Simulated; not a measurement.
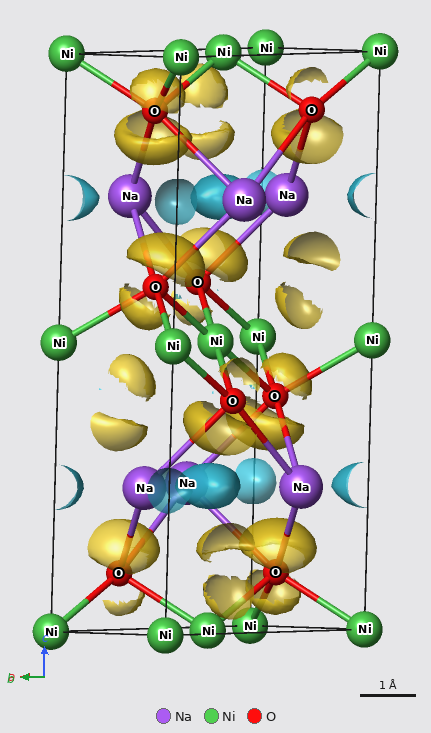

The picture shows: NaNiO2. Density of the crystal less the densities of its Na sublattice and of the rest (Ni and O), each computed alone with the atoms in place (the rest with spin, the Na sublattice without): yellow surfaces at +0.04 and cyan ones at −0.04 e/Å³, in the conventional cell seen at an oblique angle (the regions close to the nuclei are left out). Cores are masked to 1.0 Å (Na), 0.8 Å (Ni) and 0.6 Å (O).

Space group P-1; the calculation finds a residual pressure of about 3 GPa at this fixed cell; spin-polarised. Net moment 2.0 μB in the 8-atom cell of the calculation; other magnetic orders weren't tried. Effective Hubbard U: 6.2 eV on Ni d. The cell comes from a database of computed structures, not from a measurement.

Level of theory: DFT PBE+U, scalar-relativistic, plane waves, PAW.

In a PAW calculation such maps are meaningful between the atoms, not at the nuclei.

**Which way does charge flow, and where does it go?**

Over the whole cell, outside the masked cores, the largest gain lies at the edge of the masked core of O, and the largest loss, 0.05 e/Å³, lies 1.7 Å from a sodium nucleus and 2.2 Å from an oxygen one. About 0.4 e is rearranged for each Na atom. By Bader's partition Na carries +0.85 e, so it gives electrons to the rest.

**How much energy binds the Na sublattice to the rest, with both frozen?**

E(crystal) − E(Na sublattice) − E(rest) is −4.2 eV for each Na atom (negative: bound). The references are the frozen sublattices, not the elements, so this isn't a formation energy. A moment in a sublattice run without spin would make it less negative.

Run times: 2.7 min (whole crystal), 3.3 min (the rest) and 13 s (sublattice Na), on 2 threads of Intel(R) Xeon(R) Processor, on a shared host.
